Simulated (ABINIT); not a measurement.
## GaN (F-43m): G0W0 in ABINIT against the exchange cutoff

Aim: move the exchange cutoff of a G0W0 run on GaN (F-43m) over a wide range.

Method: PBE and many-body steps on it, plane waves, in ABINIT 10.8.3.

## (1) Starting point

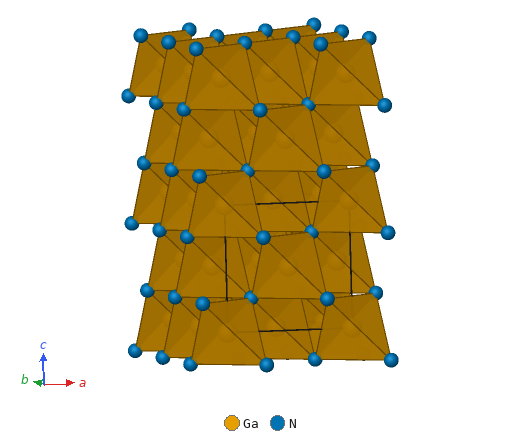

The starting structure, seen slightly off an axis (gallium orange, nitrogen blue). 1×2×2 cells are drawn. This picture shows the conventional cell, with its axes. Some periodic images of atoms are drawn too.

The cell and positions are those that the Materials Project relaxed with its own functionals (PBE, PBE+U or r2SCAN), kept fixed. This is not the form that GaN usually takes at ambient conditions.

## (2) Screening, 6×6×6 mesh, 114 bands, screening to 261.2 eV

This step: ABINIT 10.8.3; RPA screening on PBE, plane waves, norm-conserving pseudopotentials.

The RPA dielectric matrix is built and inverted for each q.

Input file run.abi:

```
acell 3*1.0 Angstrom
rprim 
  0.000000000000 2.253500607500 2.253500607500
  2.253500607500 0.000000000000 2.253500607500
  2.253500607500 2.253500607500 0.000000000000
ntypat 2
znucl 31 7
natom 2
typat 1 2
xred 
  0.000000000000 0.000000000000 0.000000000000
  0.750000000000 0.750000000000 0.750000000000
pp_dirpath "pseudos"
pseudos "Ga.upf, N.upf"
ecut 36
ngkpt 6 6 6
nshiftk 1
shiftk 0 0 0
kptopt 1
chksymbreak 0
istwfk *1
occopt 1
irdwfk 1
optdriver 3
nband 114
ecuteps 9.6
inclvkb 2
awtr 1
symchi 1
indata_prefix "in"
outdata_prefix "out"
tmpdata_prefix "tmp"
```

Run with:

```bash
$ OMP_NUM_THREADS=1 mpirun -n 8 abinit run.abi > log
```

What it wrote:

```text
.Version 10.8.3 of ABINIT. v10.8.2 released Aug 2026.

 Symmetries : space group F-4 3 m (#216); Bravais cF (face-center cubic)
[... echo of the input left out ...]
== DATASET  1 ==================================================================
-   mpi_nproc: 8, omp_nthreads: 1 (-1 if OMP is not activated)

--- !DatasetInfo
iteration_state: {dtset: 1, }
dimensions: {natom: 2, nkpt: 16, mband: 114, nsppol: 1, nspinor: 1, nspden: 1, mpw: 1639, }
cutoff_energies: {ecut:  36.0, pawecutdg:  -1.0, }
electrons: {nelect:   1.80000000E+01, charge:   0.00000000E+00, occopt:   1.00000000E+00, tsmear:   1.00000000E-02, }

 SCREENING: Calculation of the susceptibility and dielectric matrices

 Based on a program developped by R.W. Godby, V. Olevano, G. Onida, and L. Reining.
 Incorporated in ABINIT by V. Olevano, G.-M. Rignanese, and M. Torrent.
.Using double precision arithmetic ; gwpc =  8

[... cell and pseudopotentials left out ...]
--------------------------------------------------------------------------------

 ==== K-mesh for the wavefunctions ====
 Number of points in the irreducible wedge :    16
[... list of points left out ...]
 Together with 24 symmetry operations and time-reversal symmetry
 yields   216 points in the full Brillouin Zone.

 ==== Q-mesh for the screening function ====
 Number of points in the irreducible wedge :    16
[... list of points left out ...]
 Together with 24 symmetry operations and time-reversal symmetry
 yields   216 points in the full Brillouin Zone.

 setmesh: FFT mesh size selected  =    25x   25x   25
          total number of points  =        15625

 vcoul_init : cutoff-mode = AUXILIARY_FUNCTION
 q-points for optical limit:   1
     1)      0.000010    0.000020    0.000030

- screening: taking advantage of time-reversal symmetry
- Maximum band index for partially occupied states nbvw = 9
- Remaining bands to be divided among processors   nbcw = 105
- Number of bands treated by each node ~13

 Number of electrons calculated from density =   18.0000; Expected =   18.0000
 average of density, n =  0.116539
 r_s =    1.2700
 omega_plasma =   32.9300 [eV]

 calculating chi0 at frequencies [eV] :
  1    0.000000E+00    0.000000E+00
  2    0.000000E+00    3.293002E+01

--------------------------------------------------------------------------------
  q-point number  1        q = ( 0.000000, 0.000000, 0.000000) [r.l.u.]
--------------------------------------------------------------------------------
[... chi0 elements left out ...]
 For q-point:  0.000010 0.000020 0.000030
  dielectric constant =   6.3868
  dielectric constant without local fields =   6.8827

  Average fulfillment of the sum rule on Im[epsilon] for q-point    1 :     84.96  [%]
[... wings left out ...]
  q-point number  2        q = ( 0.166667, 0.000000, 0.000000) [r.l.u.]
--------------------------------------------------------------------------------
[... chi0 elements left out ...]
  Average fulfillment of the sum rule on Im[epsilon] for q-point    2 :    114.31  [%]

 [... 14 further q-points ...]
```

The job ended after 49 s (8 MPI ranks of Arm Neoverse V2, shared host; peak memory 1.4 GiB).

This step gave:

| Quantity | Value |
| --- | --- |
| ε∞ with local fields, on this mesh, along the program's q direction | 6.387 |
| the same without local fields | 6.883 |
| plasma frequency | 32.93 eV |
| plane waves in the screening matrix | 229 |

Local fields lower ε∞ by 7 %.

## (3) 3.6 Ha

This step: G0W0 on PBE, plane waves, norm-conserving pseudopotentials.

run.abi, as its differences from that of step 2:

```diff
@@ -23,8 +23,15 @@
 irdwfk 1
-optdriver 3
+optdriver 4
 nband 114
+gwcalctyp 0
+ecutsigx 3.6
+symsigma 1
+nkptgw 1
+kptgw 
+  0.0000000000 0.0000000000 0.0000000000
+bdgw 
+  7 13
 ecuteps 9.6
-inclvkb 2
-awtr 1
-symchi 1
+irdscr 1
+ppmodel 1
 indata_prefix "in"
```

What it wrote:

```text
.Version 10.8.3 of ABINIT. v10.8.2 released Aug 2026.

 Symmetries : space group F-4 3 m (#216); Bravais cF (face-center cubic)
[... echo of the input left out ...]
== DATASET  1 ==================================================================
-   mpi_nproc: 8, omp_nthreads: 1 (-1 if OMP is not activated)

--- !DatasetInfo
iteration_state: {dtset: 1, }
dimensions: {natom: 2, nkpt: 16, mband: 114, nsppol: 1, nspinor: 1, nspden: 1, mpw: 1639, }
cutoff_energies: {ecut:  36.0, pawecutdg:  -1.0, }
electrons: {nelect:   1.80000000E+01, charge:   0.00000000E+00, occopt:   1.00000000E+00, tsmear:   1.00000000E-02, }

 SIGMA: Calculation of the GW corrections

 Based on a program developped by R.W. Godby, V. Olevano, G. Onida, and L. Reining.
 Incorporated in ABINIT by V. Olevano, G.-M. Rignanese, and M. Torrent.
.Using double precision arithmetic ; gwpc =  8

[... cell and pseudopotentials left out ...]
--------------------------------------------------------------------------------

 ==== K-mesh for the wavefunctions ====
 Number of points in the irreducible wedge :    16
[... list of points left out ...]
 Together with 24 symmetry operations and time-reversal symmetry
 yields   216 points in the full Brillouin Zone.

 ==== Q-mesh for screening function ====
 Number of points in the irreducible wedge :    16
[... list of points left out ...]
 Together with 24 symmetry operations and time-reversal symmetry
 yields   216 points in the full Brillouin Zone.

 vcoul_init : cutoff-mode = AUXILIARY_FUNCTION
 q-points for optical limit:   1
     1)      0.000010    0.000020    0.000030
 setmesh: FFT mesh size selected  =    24x   24x   24
          total number of points  =        13824

 Number of electrons calculated from density =   18.0000; Expected =   18.0000
 average of density, n =  0.116539
 r_s =    1.2700
 omega_plasma =   32.9300 [eV]

 === KS Band Gaps ===
  >>>> For spin  1
   Minimum direct gap =   1.7587 [eV], located at k-point      :   0.0000  0.0000  0.0000
   Fundamental gap    =   1.7587 [eV], Top of valence bands at :   0.0000  0.0000  0.0000
                                       Bottom of conduction at :   0.0000  0.0000  0.0000
 SIGMA fundamental parameters:
 PLASMON POLE MODEL  1
 number of plane-waves for SigmaX                   59
 number of plane-waves for SigmaC and W             59
 number of plane-waves for wavefunctions          1639
 number of bands                                   114
 number of independent spin polarizations            1
 number of spinorial components                      1
 number of k-points in IBZ                          16
 number of q-points in IBZ                          16
 number of symmetry operations                      24
 number of k-points in BZ                          216
 number of q-points in BZ                          216
 number of frequencies for dSigma/dE                 9
 frequency step for dSigma/dE [eV]                0.25
 number of omega for Sigma on real axis              0
 max omega for Sigma on real axis  [eV]           0.00
 zcut for avoiding poles [eV]                     0.10

 EPSILON^-1 parameters (SCR file):
 dimension of the eps^-1 matrix on file            229
 dimension of the eps^-1 matrix used                59
 number of plane-waves for wavefunctions          1639
 number of bands                                   114
 number of q-points in IBZ                          16
 number of frequencies                               2
 number of real frequencies                          1
 number of imag frequencies                          1

 matrix elements of self-energy operator (all in [eV])

 Perturbative Calculation

--- !SelfEnergy_ee
iteration_state: {dtset: 1, }
kpoint     : [   0.000,    0.000,    0.000, ]
spin       : 1
KS_gap     :    1.759
QP_gap     :    1.548
Delta_QP_KS:   -0.211
data: !SigmaeeData |
     Band     E0 <VxcDFT>   SigX SigC(E0)      Z dSigC/dE  Sig(E)    E-E0       E
        7   5.322 -18.356 -19.742   2.852   0.801  -0.248 -17.181   1.175   6.497
        8   5.322 -18.356 -19.742   2.852   0.801  -0.248 -17.181   1.175   6.497
        9   5.322 -18.356 -19.742   2.852   0.801  -0.248 -17.181   1.175   6.497
       10   7.081 -13.893  -9.067  -3.657   0.825  -0.212 -12.928   0.965   8.045
       11  15.678 -12.135  -6.591  -4.885   0.833  -0.200 -11.586   0.548  16.227
       12  15.678 -12.135  -6.591  -4.885   0.833  -0.200 -11.586   0.548  16.227
       13  15.678 -12.135  -6.591  -4.885   0.833  -0.200 -11.586   0.548  16.227

== END DATASET(S) ==============================================================
================================================================================

 -outvars: echo values of variables after computation  --------
           etotal      0.0000000000E+00
            nband         114
             nkpt          16
          spgroup         216
 [... the other variables as echoed above ...]

 Calculation completed.
```

Wall time 2.5 s (8 MPI ranks); peak memory 0.14 GiB.

This step gave:

| Item | Value |
| --- | --- |
| G0W0 gap on the points computed | 1.548 eV |
| starting gap on the mesh | 1.759 eV |
| k of the valence top | 0, 0, 0 |
| k of the conduction bottom | 0, 0, 0 |
| Z at the valence top | 0.801 |
| Z at the conduction bottom | 0.825 |
| least direct G0W0 gap on the computed points | 1.548 eV |

## (4) 7.2 Ha

run.abi, as its differences from that of step 3:

```diff
@@ -26,3 +26,3 @@
 gwcalctyp 0
-ecutsigx 3.6
+ecutsigx 7.2
 symsigma 1
```

What it wrote:

```text
.Version 10.8.3 of ABINIT. v10.8.2 released Aug 2026.

 Symmetries : space group F-4 3 m (#216); Bravais cF (face-center cubic)
[... echo of the input left out ...]
== DATASET  1 ==================================================================
-   mpi_nproc: 8, omp_nthreads: 1 (-1 if OMP is not activated)

--- !DatasetInfo
iteration_state: {dtset: 1, }
dimensions: {natom: 2, nkpt: 16, mband: 114, nsppol: 1, nspinor: 1, nspden: 1, mpw: 1639, }
cutoff_energies: {ecut:  36.0, pawecutdg:  -1.0, }
electrons: {nelect:   1.80000000E+01, charge:   0.00000000E+00, occopt:   1.00000000E+00, tsmear:   1.00000000E-02, }

 SIGMA: Calculation of the GW corrections

 Based on a program developped by R.W. Godby, V. Olevano, G. Onida, and L. Reining.
 Incorporated in ABINIT by V. Olevano, G.-M. Rignanese, and M. Torrent.
.Using double precision arithmetic ; gwpc =  8

[... cell and pseudopotentials left out ...]
--------------------------------------------------------------------------------

 ==== K-mesh for the wavefunctions ====
 Number of points in the irreducible wedge :    16
[... list of points left out ...]
 Together with 24 symmetry operations and time-reversal symmetry
 yields   216 points in the full Brillouin Zone.

 ==== Q-mesh for screening function ====
 Number of points in the irreducible wedge :    16
[... list of points left out ...]
 Together with 24 symmetry operations and time-reversal symmetry
 yields   216 points in the full Brillouin Zone.

 vcoul_init : cutoff-mode = AUXILIARY_FUNCTION
 q-points for optical limit:   1
     1)      0.000010    0.000020    0.000030
 setmesh: FFT mesh size selected  =    24x   24x   24
          total number of points  =        13824

 Number of electrons calculated from density =   18.0000; Expected =   18.0000
[...]
number of q-points in BZ                          216
 number of frequencies for dSigma/dE                 9
 frequency step for dSigma/dE [eV]                0.25
 number of omega for Sigma on real axis              0
 max omega for Sigma on real axis  [eV]           0.00
 zcut for avoiding poles [eV]                     0.10

 EPSILON^-1 parameters (SCR file):
 dimension of the eps^-1 matrix on file            229
 dimension of the eps^-1 matrix used               137
 number of plane-waves for wavefunctions          1639
 number of bands                                   114
 number of q-points in IBZ                          16
 number of frequencies                               2
 number of real frequencies                          1
 number of imag frequencies                          1

 matrix elements of self-energy operator (all in [eV])

 Perturbative Calculation

--- !SelfEnergy_ee
iteration_state: {dtset: 1, }
kpoint     : [   0.000,    0.000,    0.000, ]
spin       : 1
KS_gap     :    1.759
QP_gap     :    1.717
Delta_QP_KS:   -0.042
data: !SigmaeeData |
     Band     E0 <VxcDFT>   SigX SigC(E0)      Z dSigC/dE  Sig(E)    E-E0       E
        7   5.322 -18.356 -20.564   2.697   0.797  -0.255 -17.966   0.390   5.712
        8   5.322 -18.356 -20.564   2.697   0.797  -0.255 -17.966   0.390   5.712
        9   5.322 -18.356 -20.564   2.697   0.797  -0.255 -17.966   0.390   5.712
       10   7.081 -13.893  -9.764  -3.705   0.821  -0.218 -13.545   0.348   7.429
       11  15.678 -12.135  -6.950  -4.890   0.833  -0.201 -11.890   0.245  15.923
       12  15.678 -12.135  -6.950  -4.890   0.833  -0.201 -11.890   0.245  15.923
       13  15.678 -12.135  -6.950  -4.890   0.833  -0.201 -11.890   0.245  15.923

== END DATASET(S) ==============================================================
================================================================================

 -outvars: echo values of variables after computation  --------
           etotal      0.0000000000E+00
            nband         114
             nkpt          16
          spgroup         216
 [... the other variables as echoed above ...]

 Calculation completed.
```

It took 3.5 s on 8 MPI ranks; peak memory 1.1 GiB.

Numbers from this step:

```yaml
g0w0_gap_on_the_points_computed: 1.717 eV
starting_gap_on_the_mesh: 1.759 eV
k_of_the_valence_top: 0, 0, 0
k_of_the_conduction_bottom: 0, 0, 0
z_at_the_valence_top: 0.797
z_at_the_conduction_bottom: 0.821
least_direct_g0w0_gap_on_the_computed_points: 1.717 eV
```

[end of part 1 of 2]

[Paths, hosts, dates, memory and timing lines, banners, echoed tables and standing remarks are left out of the program output.]

[Logs are printed without paths, hosts, clocks, repeated set-up lines and the standing remarks that a program may print on its own settings, such as how far it seeks lower states.]

[Runs of the session that timed out or met a known fault of the program may be left out.]

[Hosts, paths, dates, database ids (printed as entryN), source tags and the programs' standing remarks are cut or masked in the printed files.]

[G0W0 gaps are taken among the corrected bands and points alone; a level outside them can change the order at an edge.]

[Where the unnamed code stands beside ABINIT at settings called matched, ABINIT's density can come from a denser mesh and the files from another edition; pairs whose starting gaps differed by over 0.03 eV were left out, so agreement reads better than it is.]
